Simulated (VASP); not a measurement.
# GaN: electron bands by PBE, LDA and r²SCAN

GaN in the hexagonal space group P6₃mc, with a = 3.197 Å and c = 5.207 Å. The same cell and path were run with PBE, LDA and r²SCAN in VASP. Each set has its zero at its own valence-band top.

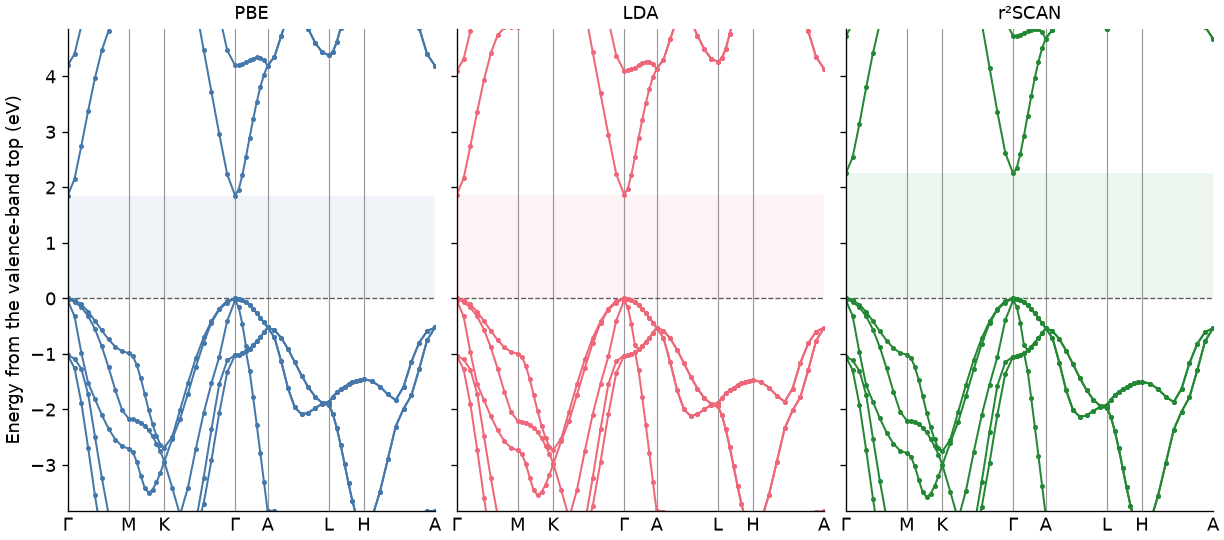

| functional | gap on the path (eV) | smallest vertical gap (eV) | valence top | conduction bottom |
| --- | --- | --- | --- | --- |
| PBE | 1.85 | 1.85 | Γ | Γ |
| LDA | 1.87 | 1.87 | Γ | Γ |
| r²SCAN | 2.25 | 2.25 | Γ | Γ |

r²SCAN gives the widest gap on this path, 2.25 eV, and PBE the narrowest, 1.85 eV: 0.40 eV apart. Both band edges stay at the same points.

Unless a measurement is named, the values are calculated.

Measured cost of the runs behind these results (VASP, SCF and bands, GaN, 4 atoms, k-mesh 8×8×4, cutoff 460 eV), all on 8 MPI ranks of Intel Xeon Platinum 8488C (Sapphire Rapids), shared host:

| level | wall time |
| --- | --- |
| LDA | 9.4 s |
| PBE | 10 s |
| r2SCAN | 28 s |
